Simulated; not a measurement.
## Magnetic state of CuO (Tenorite) from several starts

Wanted: the moments of CuO (Tenorite) and the energy of each order that was tried.

Program: an electronic-structure code. Level of theory: PBEsol with U = 6 eV on Cu d; plane-wave spin-polarised DFT, collinear, default PAW files, self-consistent single point. Results are calculated unless marked as measured.

### Step 1. The starting structure

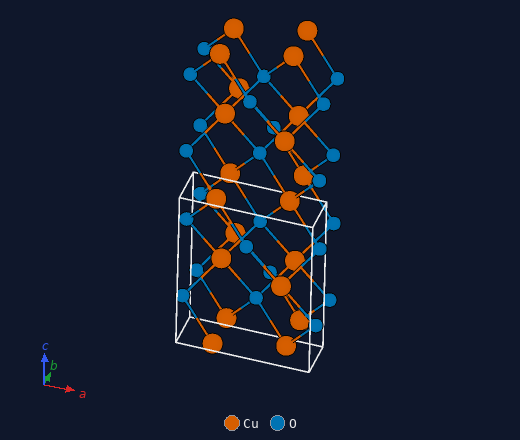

The starting structure, seen slightly off an axis (copper orange, oxygen blue). 1×2×2 cells are drawn. This picture shows the conventional cell, with its axes. Some periodic images of atoms are drawn too.

As a file:

```cif
data_structure
_symmetry_space_group_name_H-M 'C2/c'
_symmetry_Int_Tables_number 15
_cell_length_a 4.6837
_cell_length_b 3.4226
_cell_length_c 5.1288
_cell_angle_alpha 90.000
_cell_angle_beta 99.540
_cell_angle_gamma 90.000
_cell_volume 81.08
loop_
_atom_site_label
_atom_site_type_symbol
_atom_site_symmetry_multiplicity
_atom_site_Wyckoff_symbol
_atom_site_fract_x
_atom_site_fract_y
_atom_site_fract_z
_atom_site_occupancy
Cu1 Cu 4 c 0.25000 0.25000 0.00000 1
O1 O 4 e 0.50000 0.91840 0.25000 1
```

### Step 2. Run 1 (ferro ++)

The first start has every moment pointing the same way.

input.yaml reads:

```yaml
crystal:
  lattice:
    - [2.34185, -1.7113, 0.0]
    - [2.34185, 1.7113, 0.0]
    - [-0.8500274268, 0.0, 5.0578693947]
  atoms:
    - { symbol: Cu, position: [0.0, 0.5, 0.0], spin: 1.0 }
    - { symbol: Cu, position: [0.5, 0.0, 0.5], spin: 1.0 }
    - { symbol: O, position: [0.5816, 0.4184, 0.25] }
    - { symbol: O, position: [0.4184, 0.5816, 0.75] }
magnetization:
  spin_polarized: true
kpoints:
  mp_grid: { grid: [12, 12, 6] }
hamiltonian:
  xc: pbesol
  hubbard: { sites: [{ species: Cu, l: d, u_eff: 6.0 }] }
scf:
  occupations: { method: fermi_dirac, width: 0.05 }
checkpoint:
  write: ground.run
  compress: false
  write_wavefunctions: false
  write_every: 100000
output:
  write_density: true
  write_potential: true
  elf: true
  volumetric_format: npy
```

Launch:

```bash
$ dft run input.yaml --threads 4 --pin off --max-ram 8192MiB --backend cpu --events-out ev --progress --plain --runs-dir out
```

Numbers of over 12 decimals in the logs are rounded to 6 here.

The program printed:

```text
Cu: projections on atomic orbitals take those of the free atom [Ne] 3s2 3p6 3d10 4s1, of charge +0.00 (hamiltonian.pseudopotentials.projection_atoms); the dataset's partial waves leave at most 2.0e-6 of an orbital's norm unspanned inside its sphere
O: projections on atomic orbitals take those of the free atom [He] 2s2 2p4, of charge +0.00 (hamiltonian.pseudopotentials.projection_atoms); the dataset's partial waves leave at most 1.9e-8 of an orbital's norm unspanned inside its sphere
Engine: dft, aarch64-unknown-linux-gnu
Pseudopotentials: kind: paw
Pseudopotential: Cu, paw, valence charge 19, recommended cutoff 420 eV (normal), Cu.paw
Pseudopotential: O, paw, valence charge 6, recommended cutoff 420 eV (normal), O.paw
Functional definition: PBEsol
  exchange = pbesol_x
  correlation = pbesol_c
Crystal: 4 atoms, lattice volume = 40.540 Å³
Basis set: ecut = 420 eV, 787 PW (Γ)
Bands: 32, of which v1, the nominal top of the filled ones, is band 25 counted from 1 (24 counted from 0)
Symmetry: 4 space group operations
Space group: C2/c (ITA 15), of the structure as read, at distance tolerance 3.4e-5 Å
Magnetic group: BNS 15.85 (UNI 92), of the structure as read, at distance tolerance 3.4e-5 Å
k-points: 242 of 864
Non-local potential: Cu, projectors of the file, l = 0: 3, l = 1: 2, l = 2: 3, l = 3: 1
Non-local potential: O, projectors of the file, l = 0: 2, l = 1: 2, l = 2: 1
PAW form: soft (Blöchl's): semilocal exchange-correlation on the pseudo side does not see the compensation charge
PAW frozen core: Cu, regenerated for the run's functional, and the local potential with it (the file was generated under x = pbe(κ = 0.804, μ = 0.219515), c = pbe(β = 0.066725))
PAW frozen core: O, regenerated for the run's functional, and the local potential with it (the file was generated under x = pbe(κ = 0.804, μ = 0.219515), c = pbe(β = 0.066725))
PAW one-centre angular grid: Cu, 590 points (default); XC on 64 Gauss nodes
PAW one-centre angular grid: O, 110 points (default); XC on 64 Gauss nodes
Initial density: superposition of atomic densities (chi_scale 0.1, normalization cell, long waves kept (reshape's long-wave potential 0.00 eV rms))
Starting moments: Σ|m| = 2 μB on 2 of 4 sites
Initial wavefunctions: pseudopotential atomic-orbital guess
Functional: x = pbesol(κ = 0.804, μ = 0.123457), c = pbesol(β = 0.046)
SCF iter   1: F=—  HF=-14293.324490 eV  |F-HF|=—  |Δ(HF+E_count)|=         —  Δρ=1.19e-1 (↑7.53e-2 ↓1.19e-1)  dr2=2.05e0  dr2_m=3.01e0  M=0.440 μB ∫|m|=0.483 μB  β_m=0.30  ethr=3.10e-3  ⟨swp⟩=5.6  Hψ=54906  notcnv=0  defer=47
preconditioner: auto → Kerker (q_TF=auto, 2.825 Å⁻¹)  [metal: Δε(μ)=0.003 eV  Ē_g=14.589 eV  σ=0.050 eV  W_gap=0.02  n_scr=20 (ndim 8)  ℏωp=34.0 eV  f_vac=0.000  D(μ)=1.49/eV (n_scr^D=12)]
spin=Collinear: Kerker preconditioning applied to the charge; magnetization (m = ρ↑ − ρ↓) channel mixes plain (no charge-response kernel on spin).
SCF iter   2: F=—  HF=-14293.315861 eV  |F-HF|=—  |Δ(HF+E_count)|=   8.63e-3  Δρ=6.65e-2 (↑6.65e-2 ↓5.86e-2)  dr2=1.84e-1  dr2_m=1.31e0  M=0.532 μB ∫|m|=0.573 μB  β_m=0.30  ethr=3.10e-3  ⟨swp⟩=2.5  Hψ=24740  notcnv=0  defer=797
SCF iter   3: F=—  HF=-14293.553306 eV  |F-HF|=—  |Δ(HF+E_count)|=   2.37e-1  Δρ=4.77e-2 (↑4.77e-2 ↓3.89e-2)  dr2=6.75e-2  dr2_m=6.33e-1  M=0.558 μB ∫|m|=0.593 μB  β_m=0.30  ethr=3.67e-4  ⟨swp⟩=2.0  Hψ=25110  notcnv=0  defer=797
SCF iter   4: F=—  HF=-14293.745700 eV  |F-HF|=—  |Δ(HF+E_count)|=   1.92e-1  Δρ=3.20e-2 (↑3.20e-2 ↓2.48e-2)  dr2=2.72e-2  dr2_m=2.92e-1  M=0.593 μB ∫|m|=0.624 μB  β_m=0.30  ethr=1.35e-4  ⟨swp⟩=2.1  Hψ=27427  notcnv=0  defer=797
SCF iter   5: F=—  HF=-14293.813132 eV  |F-HF|=—  |Δ(HF+E_count)|=   6.74e-2  Δρ=2.23e-2 (↑2.23e-2 ↓1.60e-2)  dr2=1.69e-2  dr2_m=1.35e-1  M=0.619 μB ∫|m|=0.648 μB  β_m=0.30  ethr=5.44e-5  ⟨swp⟩=2.1  Hψ=25740  notcnv=0  defer=796
SCF iter   6: F=—  HF=-14293.844493 eV  |F-HF|=—  |Δ(HF+E_count)|=   3.14e-2  Δρ=1.54e-2 (↑1.54e-2 ↓1.05e-2)  dr2=1.18e-2  dr2_m=6.16e-2  M=0.645 μB ∫|m|=0.672 μB  β_m=0.30  ethr=3.39e-5  ⟨swp⟩=1.3  Hψ=16095  notcnv=0  defer=796
SCF iter   7: F=—  HF=-14293.865856 eV  |F-HF|=—  |Δ(HF+E_count)|=   2.14e-2  Δρ=1.68e-2 (↑5.35e-3 ↓1.68e-2)  dr2=4.89e-2  dr2_m=4.05e-2  M=0.626 μB ∫|m|=0.651 μB  β_m=0.30  ethr=2.35e-5  ⟨swp⟩=2.0  Hψ=25691  notcnv=0  defer=798
SCF iter   8: F=—  HF=-14293.868340 eV  |F-HF|=—  |Δ(HF+E_count)|=   2.48e-3  Δρ=6.01e-3 (↑6.01e-3 ↓5.55e-3)  dr2=5.32e-4  dr2_m=1.23e-2  M=0.675 μB ∫|m|=0.699 μB  β_m=1.00  ethr=2.35e-5  ⟨swp⟩=2.0  Hψ=26812  notcnv=0  defer=801
SCF iter   9: F=—  HF=-14293.874748 eV  |F-HF|=—  |Δ(HF+E_count)|=   6.41e-3  Δρ=1.93e-3 (↑1.93e-3 ↓1.73e-3)  dr2=5.31e-4  dr2_m=1.09e-3  M=0.714 μB ∫|m|=0.741 μB  β_m=1.00  ethr=1.06e-6  ⟨swp⟩=2.2  Hψ=26921  notcnv=0  defer=802
SCF iter  10: F=—  HF=-14293.880396 eV  |F-HF|=—  |Δ(HF+E_count)|=   5.65e-3  Δρ=2.14e-3 (↑1.78e-3 ↓2.14e-3)  dr2=1.08e-3  dr2_m=1.14e-3  M=0.754 μB ∫|m|=0.781 μB  β_m=1.00  ethr=1.06e-6  ⟨swp⟩=2.0  Hψ=19202  notcnv=0  defer=802
[...]
SCF iter  23: F=—  HF=-14294.185247 eV  |F-HF|=—  |Δ(HF+E_count)|=   8.16e-2  Δρ=3.20e-2 (↑2.42e-2 ↓3.20e-2)  dr2=9.82e-1  dr2_m=9.11e-3  M=1.990 μB ∫|m|=2.048 μB  β_m=0.30  ethr=1.19e-7  ⟨swp⟩=2.0  Hψ=28111  notcnv=0  defer=809
Mixer restart at iter 23: flushing history
spin-set hold released at iteration 23 (site moments' squared step at or under half its running peak, from the soft ceiling on): the magnetisation degrees of freedom join the quasi-Newton model from the next iteration; the mixer history was flushed
SCF iter  24: F=—  HF=-14294.075814 eV  |F-HF|=—  |Δ(HF+E_count)|=   1.09e-1  Δρ=1.10e-2 (↑1.10e-2 ↓8.39e-3)  dr2=1.35e-1  dr2_m=1.24e-3  M=1.972 μB ∫|m|=2.027 μB  β_m=0.38  ethr=1.19e-7  ⟨swp⟩=4.0  Hψ=50045  notcnv=0  defer=819
SCF iter  25: F=—  HF=-14294.063658 eV  |F-HF|=—  |Δ(HF+E_count)|=   1.22e-2  Δρ=6.37e-3 (↑6.37e-3 ↓6.32e-3)  dr2=5.50e-2  dr2_m=5.56e-4  M=1.980 μB ∫|m|=2.040 μB  β_m=0.47  ethr=1.19e-7  ⟨swp⟩=3.0  Hψ=41459  notcnv=0  defer=860
SCF iter  26: F=—  HF=-14294.052725 eV  |F-HF|=—  |Δ(HF+E_count)|=   1.09e-2  Δρ=2.49e-3 (↑1.91e-3 ↓2.49e-3)  dr2=3.42e-3  dr2_m=2.57e-4  M=1.980 μB ∫|m|=2.045 μB  β_m=0.62  ethr=1.19e-7  ⟨swp⟩=3.0  Hψ=37517  notcnv=0  defer=860
SCF iter  27: F=—  HF=-14294.053452 eV  |F-HF|=—  |Δ(HF+E_count)|=   7.28e-4  Δρ=2.02e-3 (↑7.76e-4 ↓2.02e-3)  dr2=9.92e-4  dr2_m=2.88e-4  M=1.978 μB ∫|m|=2.045 μB  β_m=0.81  ethr=1.19e-7  ⟨swp⟩=3.0  Hψ=33985  notcnv=0  defer=859
SCF iter  28: F=—  HF=-14294.054373 eV  |F-HF|=—  |Δ(HF+E_count)|=   9.21e-4  Δρ=9.28e-4 (↑1.83e-4 ↓9.28e-4)  dr2=2.20e-4  dr2_m=9.17e-5  M=1.972 μB ∫|m|=2.040 μB  β_m=0.91  ethr=1.19e-7  ⟨swp⟩=2.5  Hψ=28160  notcnv=0  defer=859
SCF iter  29: F=—  HF=-14294.054361 eV  |F-HF|=—  |Δ(HF+E_count)|=   1.15e-5  Δρ=8.82e-5 (↑5.50e-5 ↓8.82e-5)  dr2=1.99e-6  dr2_m=1.45e-6  M=1.973 μB ∫|m|=2.042 μB  β_m=0.95  ethr=1.19e-7  ⟨swp⟩=2.0  Hψ=26546  notcnv=0  defer=859
SCF iter  30: F=—  HF=-14294.054363 eV  |F-HF|=—  |Δ(HF+E_count)|=   1.45e-6  Δρ=2.99e-5 (↑1.22e-5 ↓2.99e-5)  dr2=3.76e-7  dr2_m=8.65e-8  M=1.973 μB ∫|m|=2.042 μB  β_m=0.98  ethr=3.98e-9  ⟨swp⟩=2.0  Hψ=22675  notcnv=0  defer=859
SCF iter  31: F=-14294.054363 eV  HF=-14294.054363 eV  |F-HF|=2.02e-8  |Δ(HF+E_count)|=   2.18e-7  Δρ=6.48e-6 (↑3.33e-6 ↓6.48e-6)  dr2=1.21e-8  dr2_m=4.43e-9  M=1.973 μB ∫|m|=2.042 μB  ethr=2.00e-10  ⟨swp⟩=5.3  Hψ=49607  notcnv=0
SCF 1 converged in 31 iterations: F = -14294.054363 eV  dr2 = 1.21e-8
  greatest PAW one-centre occupation: 1.000 electrons in one spin orbital (limit 2), on the Cu atom at site 1 (counted from 0), in its partial waves of l = 0
SCF converged after 31 iterations
Magnetization: 1.9728 μB (25.9864 up, 24.0136 down)
Absolute magnetization: 2.0180 μB (∫|ρ↑−ρ↓|, with the PAW one-centre terms)
Spin contamination: 0.0041 ħ² per cell (⟨S²⟩ above its minimum at these occupations)
Per-site moments (μB) at R_I (Å): [(0.627802, 0.804694), (0.627802, 0.804694), (0.327152, 0.804694), (0.327152, 0.804694)]
Free energy (F): -14294.054363 eV
Harris-Foulkes:  -14294.054363 eV  (|F-HF|=2.02e-8)
Internal energy: -14294.051410 eV  (E = F + TS)
E sigma→0 (E₀):  -14294.052886 eV
Entropy (-TS):   -0.002953 eV (-0.738 meV/atom)
Fermi energy:    11.619493 eV
--- Per-component energies (eV) ---
  E_band       = -915.770268
  E_kinetic    = 941.706944
  E_local      = -9650.930839  (includes V_loc(G=0)·N_el)
  E_nonlocal   = 880.905890
  E_hartree    = 4170.092905
  E_xc         = -320.484914
  E_vxc        = -413.503827  (∫ρ·V_xc dr)
  E_hubbard    = 1.822799  (on-site DFT+U / exact-exchange correction)
  E_vhub       = -52.551777  (the Hubbard potential's part of the band-sum identity)
  E_paw        = -3553.324836  (= ΣΔE_a)
  E_vpaw       = -961.585122  (= ΣTr[D̂ρ^β])
  E_aug_tail   = 0.005593  (compensation charges beyond the density's cutoff)
  E_ewald      = -6764.327933
  E_core_change = 0.482980  (= ΣΔE_core)
  E_smearing   = -0.002953  (= −TS)
  E_closure    = -0.000000  (closes the sum)
  Σ components = -14294.054363   (vs F -14294.054363, Δ=0.00e0)
--- Band table (eV; the first three rows and the last of 484) ---
  k-point 0 ↑: bands = [... 21 lower, 8.9468, 8.9617, 9.3611, 11.0449, 11.6260, 13.3146, 17.9232, 20.0167, ... 3 higher]
  k-point 1 ↑: bands = [... 21 lower, 8.9556, 9.0710, 9.1265, 11.0019, 11.5163, 13.7522, 17.4722, 20.6452, ... 3 higher]
  k-point 2 ↑: bands = [... 21 lower, 8.2666, 9.3524, 9.4454, 10.8975, 11.2357, 14.6828, 16.6357, 21.9648, ... 3 higher]
  k-point 241 ↓: bands = [... 21 lower, 8.6366, 9.7176, 9.7176, 12.5131, 12.5131, 17.1721, 17.1721, 21.1809, ... 3 higher]
Occupation matrices written to <dir>
```

It took 50 s on 4 threads of Arm Neoverse N1, shared host; peak memory 0.79 GiB.

Site moment by atom:

```
atom  site moment (μB)
 Cu1             0.628
 Cu2             0.628
  O3             0.327
  O4             0.327
```

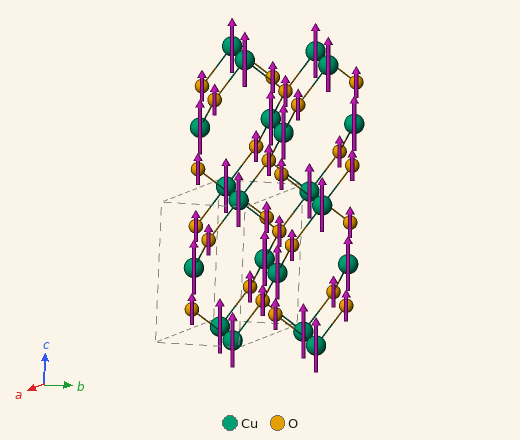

Site moment as arrows, the longest 0.628 μB. Up and down stand for the sign. Arrows give size and sign along the axis of quantisation, drawn up and down the page. 1×2×2 conventional cells are drawn. Some periodic images of atoms are drawn too.

The run ends ferromagnetic, with moments up to 0.628 μB.

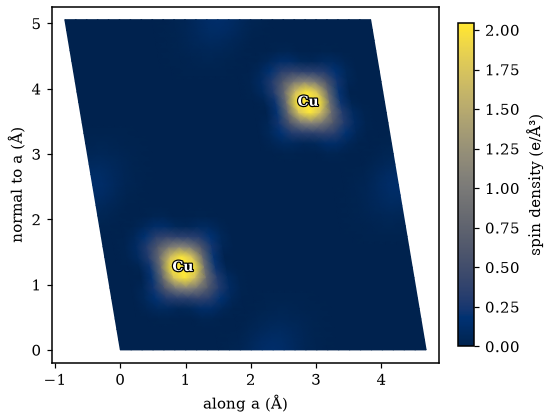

Spin density in the ac plane of the conventional cell at fractional y = 0.250, with atoms of Cu within 0.2 Å of it. The map starts off the cell's origin, so that atoms lie inside it.

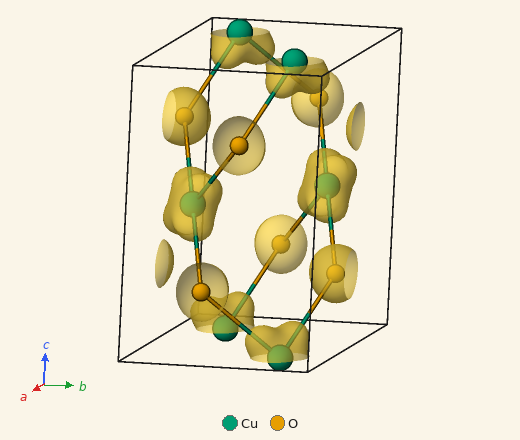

Surface of spin density = 0.22 e/Å³, which holds about 70 % of the integral of its size.

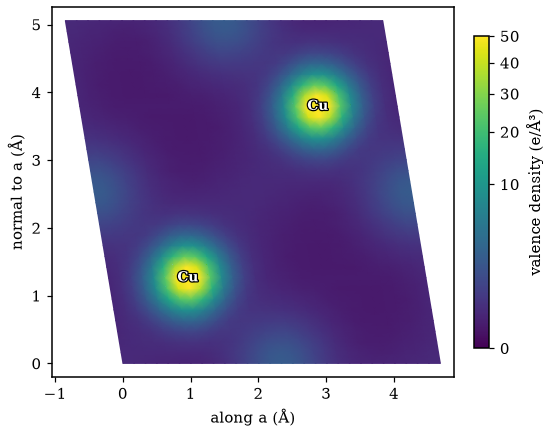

Valence density in the ac plane of the conventional cell at fractional y = 0.250, with atoms of Cu within 0.2 Å of it. It is the smooth field of the valence electrons, not physical close to the nuclei. The map starts off the cell's origin, so that atoms lie inside it. The colour scale is stretched toward low values.

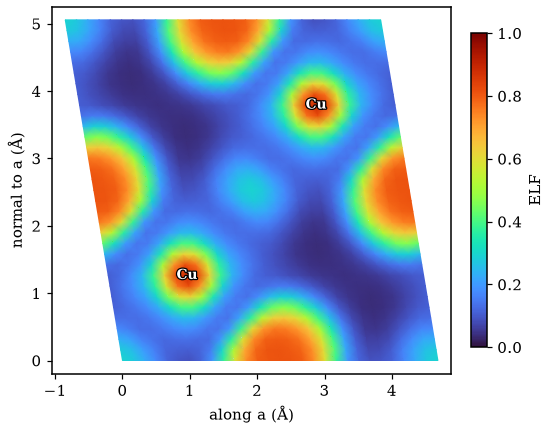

ELF in the ac plane of the conventional cell at fractional y = 0.250, with atoms of Cu within 0.2 Å of it. It is the smooth field of the valence electrons, not physical close to the nuclei. The map starts off the cell's origin, so that atoms lie inside it.

[end of part 1 of 3]

[Logs and program files are shortened in this print: banners, set-up blocks, solver, clock and traceback lines can be left out without a mark of their own.]

[Logs are printed without paths, hosts, clocks, repeated set-up lines and the standing remarks that a program may print on its own settings, such as how far it seeks lower states.]

[Hosts, paths, dates, database ids (printed as entryN), source tags and the programs' standing remarks are cut or masked in the printed files.]

[Where a cell is said to come from a database of computed structures, the database is the Materials Project.]
